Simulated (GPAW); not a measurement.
**Te: density, localisation and related maps**

Input file:

```
from ase.dft.bandgap import bandgap
from ase.io import read, write
from ase.units import Bohr, GPa
from gpaw import GPAW, PW, setup_paths
from gpaw.elf import elf_from_dft_calculation

setup_paths.insert(0, '.')

atoms = read('POSCAR')

calc = GPAW(mode=PW(600),
            xc='PBEsol',
            kpts={'size': (10, 10, 10), 'gamma': True},
            occupations={'name': 'methfessel-paxton', 'order': 0, 'width': 0.1},
            nbands=14,
            convergence={'density': 1e-05, 'energy': 1e-05},
            maxiter=150,
            txt='gpaw.txt')
atoms.calc = calc
energy = atoms.get_potential_energy()
forces = atoms.get_forces()
stress = atoms.get_stress()
calc.write('gs.gpw')
write('result.traj', atoms)
print(f'Energy: {energy:.6f} eV')
print('Forces (eV/A):')
print(forces.round(4))
print('Stress (GPa):', (stress / GPa).round(3))
print('Fermi level:', round(calc.get_fermi_level(), 4), 'eV')
print(f'Gap: {bandgap(calc)[0]:.4f} eV, direct: {bandgap(calc, direct=True)[0]:.4f} eV')

# fields on the real-space grid
write('density.cube', atoms, data=calc.get_pseudo_density() * Bohr**3)
write('potential.cube', atoms, data=calc.get_electrostatic_potential())
write('elf.cube', atoms, data=elf_from_dft_calculation(calc).data)
```

Launched as:

```sh
gpaw-setup -f PBEsol Te
OMP_NUM_THREADS=1 python run.py
```

Space group Imma; a structure from a database of computed crystals, not necessarily the ambient phase.

All numbers below come from Kohn-Sham DFT of a periodic cell, PBEsol, PAW data sets made by gpaw-setup for the functional in GPAW 26.7.0.

In a PAW calculation such maps are meaningful between the atoms, not at the nuclei.

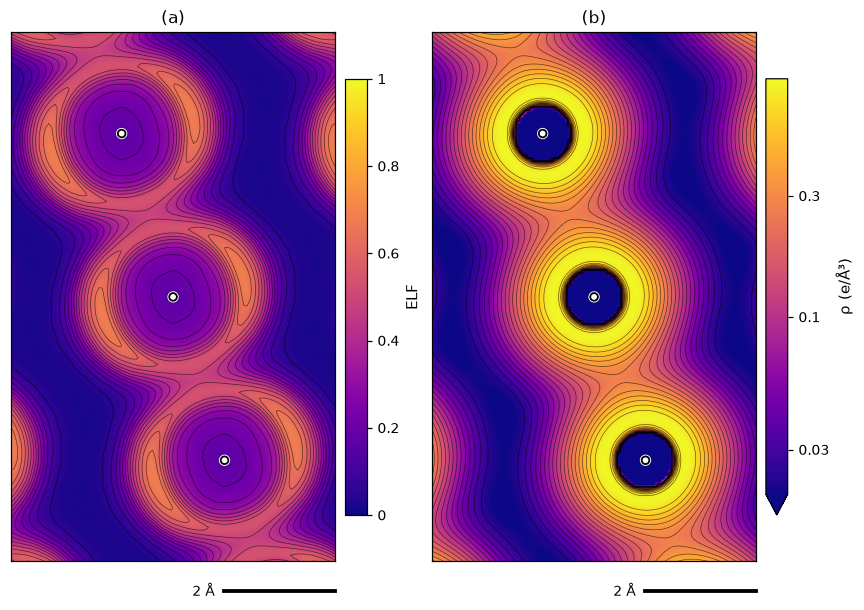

Figure 1. (a) ELF; (b) valence pseudo-density on the (11̄0) plane of the calculation cell. Circles mark the nuclei in the plane (Te).

Describe what can be read from this map.

- The plane passes through Te nuclei.
- Te–Te (3.07 Å): ρ at the midpoint is about 0.27 e/Å³; the ELF peaks at about 0.55 in the valence shell of Te, 1.3 Å from its nucleus, and is about 0.50 at the midpoint.
- Between the atoms the lowest density in this plane is 0.02 e/Å³.

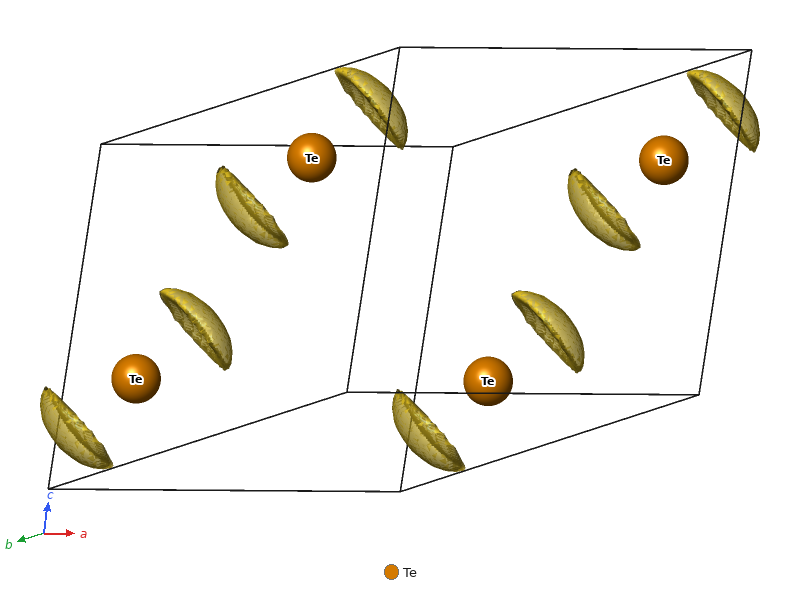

Figure 2. Isosurface of the ELF at 0.7 (yellow), seen at an oblique angle. Core shells and regions of very low density are left out.

Identify the bonds, lone pairs and shells in this picture.

At this value the surface marks out four lobes on Te, pointing away from the bonds (lone pairs), counted in one cell of 2 atoms. Any copies at cell faces, edges or corners count once.


Te–Te (2.96 Å): the ELF peaks at about 0.55 in the valence shell of Te, 1.3 Å from its nucleus, and is about 0.50 at the midpoint.

Time and hardware: the PBEsol single point behind this (2 atoms in its input) needed 3.1 min (wall time) on one thread of Arm Neoverse V1. The host was shared, so the time is rough.
